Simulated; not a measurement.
# The crystal structure of LaSbO₄

LaSbO₄, monoclinic, space group P2₁/c (No. 14); a = 5.391 Å, b = 5.096 Å, c = 13.620 Å and β = 109.4°. This is the relaxed structure, by PBEsol.

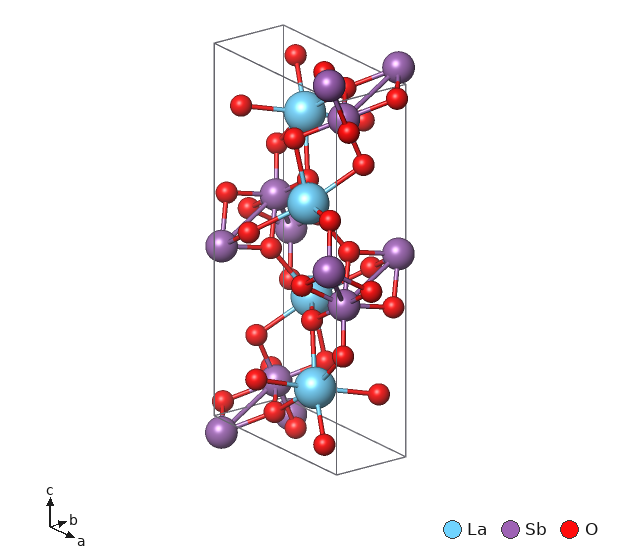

The frame is the conventional cell. Atoms beyond the cell are drawn where they complete the neighbours of those inside.

## Read from the plot

1. How many O atoms surround each La, and how far away?
2. How many O or Sb atoms surround each Sb, and how far away?

## Answers

1. Six O, 2.37–2.52 Å away.
2. Six O and two Sb, six at 1.94–2.06 Å and two at 3.11–3.14 Å.

The structure is taken as given: this run doesn't tell whether it is the form that the compound takes at room conditions.

Cost of the run (cell relaxation, PBEsol, LaSbO4, 24 atoms, k-mesh 5×5×2, cutoff 420 eV): 2.5 min of wall time on 4 threads of Arm Neoverse V1, shared host.
